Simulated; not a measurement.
# Cost against accuracy in the optics of ZnH2S2 (model structure)

Aim: to see which settings the spectrum of ZnH2S2 (model structure) depends on, and what each costs. The structure is a model built here, which may or may not match a known phase.

Program: an electronic-structure code. Level of theory: DFT, PBE, plane-wave PAW, default files, scalar-relativistic, independent-particle optical response without local fields. Results are calculated unless marked as measured.

**1. The starting structure**

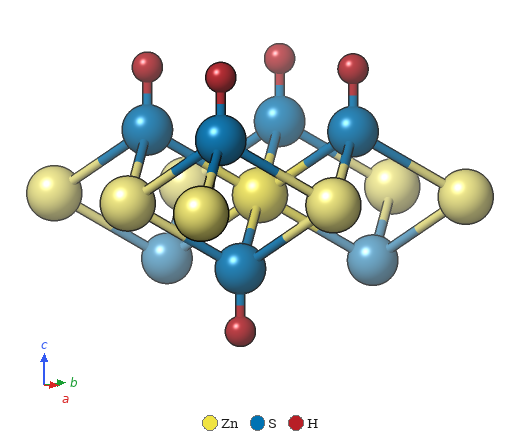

Start, viewed from the side, with the c axis up; zinc yellow, sulfur blue, hydrogen red. Some periodic images of atoms are drawn too.

The cell holds 5 atoms: 1 Zn, 2 S and 2 H. Cell: a = 3.959 Å, b = 3.959 Å, c = 33.698 Å, α = 90.0°, β = 90.0°, γ = 120.0°. All O replaced by S in a single layer of ZnH2O2. Vacuum lies along c. The height across the vacuum is the one that the program set for its solve, not the one typed.

**2. Relaxation**

The structure was built or cut out here, so it is relaxed before any spectrum is computed.

This step: DFT, PBE, plane-wave PAW, default files, scalar-relativistic, relaxation.

input.yaml

```yaml
crystal:
  lattice:
    - [3.95894339, 0.0, 0.0]
    - [-1.97947169, 3.42854555, 0.0]
    - [0.0, 0.0, 20.0492705]
  atoms:
    - { symbol: Zn, position: [0.33333333, 0.66666667, 0.5] }
    - { symbol: S, position: [0.0, 0.0, 0.56391922] }
    - { symbol: S, position: [0.66666667, 0.33333333, 0.43608078] }
    - { symbol: H, position: [0.0, 0.0, 0.62341655] }
    - { symbol: H, position: [0.66666667, 0.33333333, 0.37658345] }
  periodic: [true, true, false]
kpoints:
  mp_grid: { grid: [8, 8, 1] }
scf:
  occupations: { method: fermi_dirac, width: 0.05 }
hamiltonian:
  xc: pbe
  pseudopotentials: { kind: paw }
output:
  forces: true
  stress: true
relax:
  f_tol: 0.02
  max_steps: 50
  cell: {}
```

On the command line:

```
$ dft run input.yaml --threads 4 --pin off --max-ram 8192MiB --backend cpu --events-out ev --progress --plain --runs-dir out
```

Numbers of over 12 decimals in the logs are rounded to 6 here.

The log of the run:

```text
[...]
cell:  # Å, volume = 443.8277 Å³
    - [3.899798, -2.8436240413761324e-9, 0]
    - [-1.949899, 3.377324, 0]
    - [0, 0, 33.697647]
  atoms:
    - { symbol: Zn, position: [0.333333, 0.666667, 0.297488] }
    - { symbol: S, position: [-1.6283270905137166e-17, -4.625929262378313e-17, 0.333027] }
    - { symbol: S, position: [0.666667, 0.333333, 0.261949] }
    - { symbol: H, position: [-1.6283270905137162e-17, -4.625929262378313e-17, 0.373233] }
    - { symbol: H, position: [0.666667, 0.333333, 0.221743] }
[key lines of the parts left out:]
SCF converged after 7 iterations
Free energy (F): -5156.142548 eV
Fermi energy:    -3.189213 eV
P = ½ c Tr σ = -0.0162 N/m
```

It took 7.8 s on 4 threads of AMD EPYC 7R43, shared host; peak memory 0.79 GiB; 27 s of CPU time.

With the open boundary the program solves in a cell lengthened to 33.7 Å along the normal; volumes below are of that cell.

The steps of the relaxation:

| step | energy less that of the first step (eV) | largest force component (eV/Å) | volume (Å³) |
| --- | --- | --- | --- |
| 1 | 0.0000 | 6.6973 | 457.39 |
| 2 | -0.6503 | 2.4320 | 460.02 |
| 3 | -0.9076 | 0.7236 | 446.73 |
| 4 | -0.9232 | 0.1812 | 444.68 |
| 5 | -0.9244 | 0.0032 | 443.83 |
| 6* | -0.9231 | 0.0024 | 443.83 |

Relaxation steps marked * repeat the geometry before them on a plane-wave basis chosen anew for their cell, so energy and pressure can jump there.

Forces are held to the 12 operations that the run works with; a distortion that breaks them can't arise in this run.

| cell as run | before | after | change |
| --- | --- | --- | --- |
| a (Å) | 3.959 | 3.900 | -1.5 % |
| b (Å) | 3.959 | 3.900 | -1.5 % |

The atoms that moved most (Å, along periodic axes as changes of fractional coordinates times the final cell, across vacuum about the mean position):

| atom | dx | dy | dz | length |
| --- | --- | --- | --- | --- |
| S2 | 0.000 | 0.000 | -0.084 | 0.084 |
| S3 | 0.000 | 0.000 | 0.084 | 0.084 |
| H4 | 0.000 | 0.000 | 0.078 | 0.078 |
| H5 | 0.000 | 0.000 | -0.078 | 0.078 |

Final coordinates:

```xyz
5
Lattice="3.8998 0.0000 0.0000 -1.9499 3.3773 0.0000 0.0000 0.0000 33.6976" Properties=species:S:1:pos:R:3
Zn    0.0000    2.2515   10.0246
S     0.0000    0.0000   11.2222
S     1.9499    1.1258    8.8271
H     0.0000    0.0000   12.5771
H     1.9499    1.1258    7.4722
```

The relaxation ends with a largest force component of 0.0024 eV/Å.

**3. Spectrum**

With the density converged, the vertical transitions are summed over the zone.

This step: DFT, PBE, plane-wave PAW, default files, scalar-relativistic, independent-particle optical response without local fields.

input.yaml

```yaml
crystal:
  lattice:
    - [3.8997978137, -2.8e-09, 0.0]
    - [-1.9498989044, 3.3773239777, 0.0]
    - [0.0, 0.0, 20.1]
  atoms:
    - { symbol: Zn, position: [0.3333333333, 0.6666666667, 0.5] }
    - { symbol: S, position: [0.0, 0.0, 0.5595810355] }
    - { symbol: S, position: [0.6666666667, 0.3333333333, 0.4404189645] }
    - { symbol: H, position: [0.0, 0.0, 0.6269864253] }
    - { symbol: H, position: [0.6666666667, 0.3333333333, 0.3730135747] }
kpoints:
  mp_grid: { grid: [8, 8, 1] }
scf:
  occupations: { method: fixed }
hamiltonian:
  xc: pbe
  pseudopotentials: { kind: paw }
output:
  optics:
    e_range: [0, 20]
    de: 0.05
    sigma: 0.05
    nscf_kmesh: { grid: [12, 12, 1] }
    bands: { spectra_wanted_up_to: 20 }
```

The log of the run:

```text
[...]
Crystal: 5 atoms, lattice volume = 264.735 Å³
Basis set: ecut = 420 eV, 5227 PW (Γ)
Bands: 18, of which v1, the nominal top of the filled ones, is band 13 counted from 1 (12 counted from 0)
[...]
k-points: 10 of 64
[...]
SCF 1 converged in 10 iterations: F = -5156.142775 eV  dr2 = 5.91e-13
[...]
SCF converged after 10 iterations
Free energy (F): -5156.142775 eV
[...]
Fermi energy:    -2.170472 eV
[...]
(head of the table of spectra)
# eps_inf(xx yy zz) = 2.274386 2.274386 2.132508
# eps_inf_bands = all
# eps_inf_summed_bands(xx yy zz) = 2.261331 2.261331 2.120557
# eps_inf_completed(xx yy zz) = 2.274386 2.274386 2.132508
# k_sum = mesh_cells
# eps2_relative_error = 0.0005
# eps_inf_relative_error = 0.0041
# f_sum_n_eff(xx yy zz) = 14.988555 14.988555 15.450808 of n_electrons = 26.000000
# f_sum_n_eff_momentum_only(xx yy zz) = 17.941266 17.941266 18.427178
# n_bands = 96
# n_bands_set_by = photon_energy
# valid_up_to_ev = 26.336962
# evaluated_top_ev = 41.750000
# all_electron_strengths = true
# band_completion = completed
# lanczos_steps = 6
# wanted_up_to_ev = 20.000000
# change_inside_cells = 0.0003 (estimated)
```

Wall time 18 s (4 threads); peak memory 1.4 GiB; 68 s of CPU time.

Read-outs, printed or worked out from the files:

```
static polarisability along x                         : 2.038 Å
onset (0.5 % absorbance, or the direct gap if higher) : 2.866 eV
strongest absorbance peak                             : 5.300 eV
peak absorbance                                       : 26.55 %
least direct gap on the mesh                          : 2.866 eV
bands summed                                          : 96
spectra valid up to                                   : 26.34 eV
program's estimate of the k-sum error in Im epsilon   : 0.05 %
electrons in the f-sum                                : 14.99
```

The absorbance of the free sheet, E ∥ x or y has structure finer than the step of the table below, so its rows give means over 1 eV, whole bins alone (the curve runs from 0 to 20 eV). Peaks (eV: height): 5.3: 26.6, 6.6: 16.3, 10.8: 9.33, 13.5: 9.86.

Table of absorbance of the free sheet, E ∥ x or y by photon energy; means over each step:

| photon energy (eV) | absorbance of the free sheet, E ∥ x or y (%) |
| --- | --- |
| 2 | 0 |
| 3 | 1.28 |
| 4 | 3.67 |
| 5 | 10.8 |
| 6 | 8.19 |
| 7 | 11.8 |
| 8 | 9.81 |
| 9 | 8.67 |
| 10 | 8.68 |
| 11 | 6.26 |
| 12 | 6.19 |
| 13 | 7.21 |
| 14 | 4.65 |
| 15 | 3.24 |
| 16 | 2.93 |
| 17 | 3.34 |
| 18 | 2.40 |
| 19 | 2.22 |

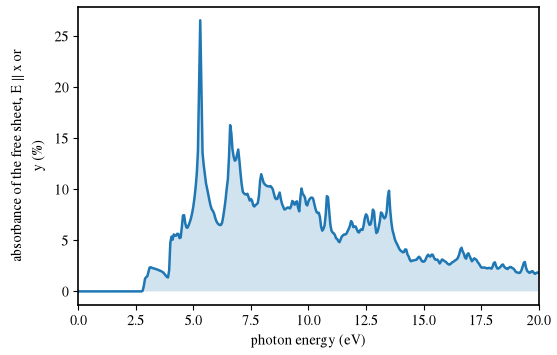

Absorbance of the free sheet, E ∥ x or y, plotted against photon energy.

**4. Sum at the mesh points, 11×11×1**

How good is the plain sum over mesh points?

Edit input.yaml of step 3 so:

```diff
@@ -23,3 +23,4 @@
     sigma: 0.05
-    nscf_kmesh: { grid: [12, 12, 1] }
+    nscf_kmesh: { grid: [11, 11, 1] }
+    kdotp_interpolation: "off"
     bands: { spectra_wanted_up_to: 20 }
```

The log of the run:

```text
[...]
Crystal: 5 atoms, lattice volume = 264.735 Å³
Basis set: ecut = 420 eV, 5227 PW (Γ)
Bands: 18, of which v1, the nominal top of the filled ones, is band 13 counted from 1 (12 counted from 0)
[...]
k-points: 10 of 64
[...]
SCF 1 converged in 10 iterations: F = -5156.142775 eV  dr2 = 5.91e-13
[...]
SCF converged after 10 iterations
Free energy (F): -5156.142775 eV
[...]
Fermi energy:    -2.170472 eV
[...]
(head of the table of spectra)
# eps_inf(xx yy zz) = 2.274841 2.274841 2.132512
# eps_inf_bands = all
# eps_inf_summed_bands(xx yy zz) = 2.261779 2.261779 2.120558
# eps_inf_completed(xx yy zz) = 2.274841 2.274841 2.132512
# k_sum = mesh_points (output.optics.kdotp_interpolation: off)
# eps_inf_relative_error = 0.0007
# f_sum_n_eff(xx yy zz) = 14.990464 14.990464 15.452359 of n_electrons = 26.000000
# f_sum_n_eff_momentum_only(xx yy zz) = 17.943547 17.943547 18.428354
# n_bands = 96
# n_bands_set_by = photon_energy
# valid_up_to_ev = 26.338285
# evaluated_top_ev = 41.400000
# all_electron_strengths = true
# band_completion = completed
# lanczos_steps = 6
# wanted_up_to_ev = 20.000000
```

The job ended after 7.4 s (4 threads; peak memory 0.74 GiB; 27 s of CPU time).

Read-outs, printed or worked out from the files:

- static polarisability along x: 2.039 Å

The sum runs over mesh points 0.17 Å⁻¹ apart with no interpolation, so peaks are partly noise of the mesh and static values carry its error.

The absorbance of the free sheet has structure finer than the step of the table below, so its rows give means over 1 eV, whole bins alone (the curve runs from 0 to 20 eV). Peaks (eV: height): base run 5.3: 26.6, 6.6: 16.3, 10.8: 9.33, 13.5: 9.86; sum at the mesh points, 11×11×1 4.9: 16.8, 5.3: 31.9, 6.0: 12.8, 6.6: 18.2, 7.0: 21.2, 8.2: 19.5, 13.4: 12.6.

The runs together. Absorbance of the free sheet against photon energy; means over each step:

| photon energy (eV) | base run (%) | sum at the mesh points, 11×11×1 (%) |
| --- | --- | --- |
| 2 | 0 | 0 |
| 3 | 1.28 | 1.05 |
| 4 | 3.67 | 3.66 |
| 5 | 10.8 | 10.8 |
| 6 | 8.19 | 7.48 |
| 7 | 11.8 | 11.7 |
| 8 | 9.81 | 9.89 |
| 9 | 8.67 | 8.67 |
| 10 | 8.68 | 8.29 |
| 11 | 6.26 | 6.54 |
| 12 | 6.19 | 6.08 |
| 13 | 7.21 | 7.14 |
| 14 | 4.65 | 4.64 |
| 15 | 3.24 | 3.10 |
| 16 | 2.93 | 3.07 |
| 17 | 3.34 | 3.26 |
| 18 | 2.40 | 2.44 |
| 19 | 2.22 | 2.20 |

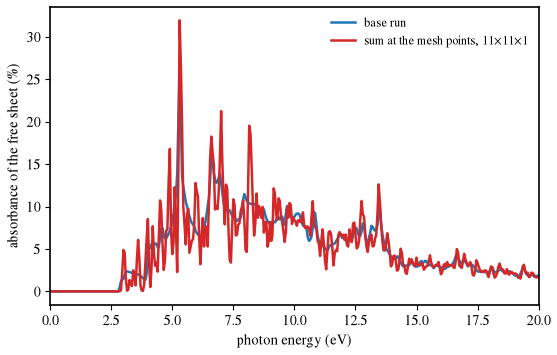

Absorbance of the free sheet against photon energy.

The static polarisability stays at 2.04 Å and the least direct gap stays at 2.87 eV, in 42 % of the base run's time.

**5. Cutoff, 300 eV**

Against step 3, at the same geometry, the cutoff changes.

A check of the basis size.

Edit input.yaml of step 4 so:

```diff
@@ -18,2 +18,4 @@
   pseudopotentials: { kind: paw }
+basis:
+  ecutwfc: 300
 output:
@@ -23,4 +25,3 @@
     sigma: 0.05
-    nscf_kmesh: { grid: [11, 11, 1] }
-    kdotp_interpolation: "off"
+    nscf_kmesh: { grid: [12, 12, 1] }
     bands: { spectra_wanted_up_to: 20 }
```

A lower cutoff is cheaper; the question is how far the property drifts.

The log of the run:

```text
Warning: basis.ecutwfc = 300 eV is below the records' recommended 420 eV, and the density's cutoff is lower with it unless basis.ecutrho_ratio is high enough to keep the records' density cutoff: compare with a run at a higher cutoff
[...]
Crystal: 5 atoms, lattice volume = 264.735 Å³
Basis set: ecut = 300 eV, 3165 PW (Γ)
Bands: 18, of which v1, the nominal top of the filled ones, is band 13 counted from 1 (12 counted from 0)
[...]
k-points: 10 of 64
[...]
SCF 1 converged in 10 iterations: F = -5155.975950 eV  dr2 = 1.51e-12
[...]
SCF converged after 10 iterations
Free energy (F): -5155.975950 eV
[...]
Fermi energy:    -2.175390 eV
[...]
(head of the table of spectra)
# eps_inf(xx yy zz) = 2.268138 2.268138 2.128627
# eps_inf_bands = all
# eps_inf_summed_bands(xx yy zz) = 2.255247 2.255247 2.116838
# eps_inf_completed(xx yy zz) = 2.268138 2.268138 2.128627
# k_sum = mesh_cells
# eps2_relative_error = 0.0005
# eps_inf_relative_error = 0.0041
# f_sum_n_eff(xx yy zz) = 14.973755 14.973755 15.435182 of n_electrons = 26.000000
# f_sum_n_eff_momentum_only(xx yy zz) = 17.922539 17.922539 18.407688
# n_bands = 96
# n_bands_set_by = photon_energy
# valid_up_to_ev = 26.359412
# evaluated_top_ev = 41.800000
# all_electron_strengths = true
# band_completion = completed
# lanczos_steps = 5
# wanted_up_to_ev = 20.000000
# change_inside_cells = 0.0003 (estimated)
```

Elapsed: 14 s, on 4 threads; peak memory 1 GiB.

Read-outs, printed or worked out from the files:

| Property | Result |
| --- | --- |
| static polarisability along x | 2.028 Å |
| onset (0.5 % absorbance, or the direct gap if higher) | 2.883 eV |
| strongest absorbance peak | 5.305 eV |
| least direct gap on the mesh | 2.883 eV |
| spectra valid up to | 26.36 eV |
| electrons in the f-sum | 14.97 |

The absorbance of the free sheet has structure finer than the step of the table below, so its rows give means over 1 eV, whole bins alone (the curve runs from 0 to 20 eV). Peaks (eV: height): base run 5.3: 26.6, 6.6: 16.3, 10.8: 9.33, 13.5: 9.86; cutoff, 300 eV 5.3: 26.5, 6.7: 15.9, 8.0: 11.5, 10.8: 9.75, 13.5: 10.1.

The runs together. Table of absorbance of the free sheet by photon energy; means over each step:

| photon energy (eV) | base run (%) | cutoff, 300 eV (%) |
| --- | --- | --- |
| 2 | 0 | 0 |
| 3 | 1.28 | 1.27 |
| 4 | 3.67 | 3.59 |
| 5 | 10.8 | 10.8 |
| 6 | 8.19 | 8.17 |
| 7 | 11.8 | 11.8 |
| 8 | 9.81 | 9.81 |
| 9 | 8.67 | 8.63 |
| 10 | 8.68 | 8.67 |
| 11 | 6.26 | 6.26 |
| 12 | 6.19 | 6.13 |
| 13 | 7.21 | 7.11 |
| 14 | 4.65 | 4.83 |
| 15 | 3.24 | 3.18 |
| 16 | 2.93 | 2.92 |
| 17 | 3.34 | 3.32 |
| 18 | 2.40 | 2.43 |
| 19 | 2.22 | 2.20 |

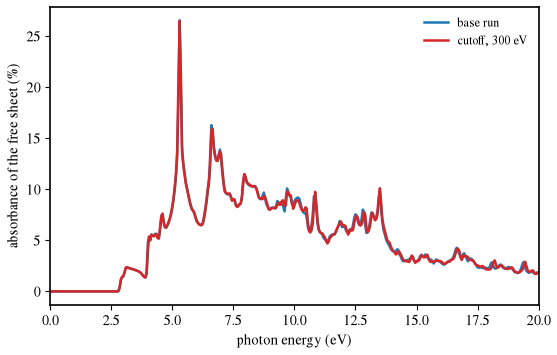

Absorbance of the free sheet against photon energy.

The static polarisability goes from 2.04 to 2.03 Å, the least direct gap goes from 2.87 to 2.88 eV, the onset goes from 2.87 to 2.88 eV and the strongest peak hardly moves (5.300 to 5.305 eV), in 77 % of the base run's time.

**6. A changed input**

In this try the input is made faulty on purpose, to show what that does.

Edit input.yaml of step 5 so:

```diff
@@ -15,2 +15,4 @@
   occupations: { method: fixed }
+  max_iter: 2
+  convergence: { accept_max_iter: true }
 hamiltonian:
@@ -18,4 +20,2 @@
   pseudopotentials: { kind: paw }
-basis:
-  ecutwfc: 300
 output:
```

The log of the run:

```text
Warning: scf.convergence.dr2_threshold = 1e-7 eV is looser than 1e-11 eV, the default for `output.optics` on PAW and all-electron files, and scf.convergence.accept_max_iter lets an SCF close with it unmet: empty levels that such a close leaves unsettled move lines of the spectra; remove scf.convergence.accept_max_iter, and set scf.convergence.dr2_threshold to the tightest value that every SCF of the run reaches
settings of this run that can trade accuracy for cost: scf.convergence.accept_max_iter: true. Do not mix this run's numbers with those of runs without the same settings; the input reference describes each key
Engine: dft, x86_64-unknown-linux-gnu
Pseudopotentials: kind: paw
Pseudopotential: Zn, paw, valence charge 12, recommended cutoff 420 eV (normal), Zn.paw
Pseudopotential: S, paw, valence charge 6, recommended cutoff 420 eV (normal), S.paw
Pseudopotential: H, paw, valence charge 1, recommended cutoff 420 eV (normal), H.paw
Functional definition: PBE
  parameter kappa = 0.804
  parameter beta = 0.066725
  exchange = pbe_x(kappa = kappa, mu = beta*pi^2/3)
  correlation = pbe_c(beta = beta)
Crystal: 5 atoms, lattice volume = 264.735 Å³
Basis set: ecut = 420 eV, 5227 PW (Γ)
Bands: 18, of which v1, the nominal top of the filled ones, is band 13 counted from 1 (12 counted from 0)
Symmetry: 12 space group operations
Space group: P-3m1 (ITA 164), of the structure as read, at distance tolerance 6.4e-5 Å
k-points: 10 of 64
Non-local potential: Zn, projectors of the file, l = 0: 2, l = 1: 2, l = 2: 3, l = 3: 1
Non-local potential: S, projectors of the file, l = 0: 2, l = 1: 2, l = 2: 2
Non-local potential: H, projectors of the file, l = 0: 2, l = 1: 1
PAW form: soft (Blöchl's): semilocal exchange-correlation on the pseudo side does not see the compensation charge
PAW one-centre angular grid: Zn, 590 points (default); XC on 64 Gauss nodes
PAW one-centre angular grid: S, 110 points (default); XC on 64 Gauss nodes
PAW one-centre angular grid: H, 110 points (default); XC on 64 Gauss nodes
Initial density: superposition of atomic densities (neutral atoms: chi_scale 0, normalization atom), corrected by the library's trained network
Initial wavefunctions: pseudopotential atomic-orbital guess
Functional: x = pbe(κ = 0.804, μ = 0.219515), c = pbe(β = 0.066725)
SCF iter   1: F=—  HF=-5156.144781 eV  |F-HF|=—  |Δ(HF+E_count)|=         —  Δρ=1.27e-3  dr2=1.49e-2  ethr=1.77e-3  ⟨swp⟩=9.2  Hψ=2334  notcnv=0
preconditioner: auto → none  [insulator: Δε(μ)=2.594 eV  Ē_g=10.470 eV  n_scr=10 (ndim 8)  ℏωp=11.6 eV  f_vac=0.676  ε∞_Penn≈2.2]
SCF iter   2: F=-5156.142438 eV  HF=-5156.142334 eV  |F-HF|=1.04e-4  |Δ(HF+E_count)|=   2.45e-3  Δρ=6.24e-4  dr2=2.89e-3  ethr=5.74e-5  ⟨swp⟩=5.9  Hψ=1183  notcnv=0
stopped at the declared iteration budget: scf.max_iter = 2 spent with dr2 = 2.9e-3 eV against the standard gate 1.0e-7 eV (scf.convergence.accept_max_iter; the run is reported unconverged — every observable carries the unconverged density's error)
SCF 1 stopped at its iteration budget after 2 iterations (unconverged): F = -5156.142438 eV  dr2 = 2.89e-3
  greatest PAW one-centre occupation: 0.989 electrons in one spin orbital (limit 2), on the Zn atom at site 0 (counted from 0), in its partial waves of l = 2
NSCF: frozen V_eff on 19 k-points
NSCF: frozen V_eff on 1 k-points
[...]
output.optics: what the bands over the 96 summed would add to eps1, eps2 and the energy-loss function is held between a lower and an upper bound (6 Lanczos steps). eps1, eps2 and their loss function (loss_summed_bands) are given on every row as the summed bands alone make them. Along an axis, on a row where the two bounds hold the loss function to about 1 % of the greater of itself and 0.5 % of |1/eps|, its cell (loss_completed) is given, with the completed eps1 and eps2 that it is formed of (a cell that is left empty reads nan in the table and null in the record). The two bounds hold it so along every axis on all 401 rows up to 20.000 eV. [rest of the remark cut]
SCF stopped at the declared iteration budget after 2 iterations (unconverged)
Free energy (F): -5156.142438 eV
Harris-Foulkes:  -5156.142334 eV  (|F-HF|=1.04e-4)
Internal energy: -5156.142438 eV  (E = F + TS)
E sigma→0 (E₀):  -5156.142438 eV
Fermi energy:    -2.318681 eV
--- Per-component energies (eV) ---
  E_band       = -202.627920
  E_kinetic    = 370.134603
  E_local      = -12204.373672  (includes V_loc(G=0)·N_el)
  E_nonlocal   = 677.602326
  E_hartree    = 5809.868671
  E_xc         = -347.317781
  E_vxc        = -247.299692  (∫ρ·V_xc dr)
  E_paw        = -3033.047356  (= ΣΔE_a)
  E_vpaw       = -414.302917  (= ΣTr[D̂ρ^β])
  E_aug_tail   = -0.002748  (compensation charges beyond the density's cutoff)
  E_ewald      = 3570.993518
  E_smearing   = -0.000000  (= −TS)
  E_closure    = -0.000000  (closes the sum)
  Σ components = -5156.142438   (vs F -5156.142438, Δ=0.00e0)
--- Band table (eV; the first three rows and the last of 10) ---
  k-point 0: bands = [... 9 lower, -2.8286, -2.8286, -2.6471, -2.6471, 0.2206, 1.3588, 1.4308, 1.8359, ... 1 higher]
  k-point 1: bands = [... 9 lower, -3.7332, -3.2615, -2.9091, -2.4159, 0.7100, 1.5451, 1.8912, 2.0522, ... 1 higher]
  k-point 2: bands = [... 9 lower, -4.9326, -3.8202, -3.6735, -2.3187, 1.3985, 1.6538, 1.9226, 2.9403, ... 1 higher]
  k-point 9: bands = [... 9 lower, -6.5407, -4.3495, -3.9515, -3.4362, 1.9450, 2.7208, 2.8393, 4.5990, ... 1 higher]
settings of this run that can trade accuracy for cost: scf.convergence.accept_max_iter: true. Do not mix this run's numbers with those of runs without the same settings; the input reference describes each key
```

It took 19 s on 4 threads; peak memory 1.3 GiB.

No converged result was reached; the numbers in the log don't describe the system.

The fault put into the input: a ground state stopped after two or three iterations (scf.convergence = {"accept_max_iter": true}).

The base run's input doesn't have this fault.

(Continued in part 2 of 2.)

[Logs are printed without paths, hosts, clocks, repeated set-up lines and the standing remarks that a program may print on its own settings, such as how far it seeks lower states.]

[Hosts, paths, dates, database ids (printed as entryN), source tags and the programs' standing remarks are cut or masked in the printed files.]
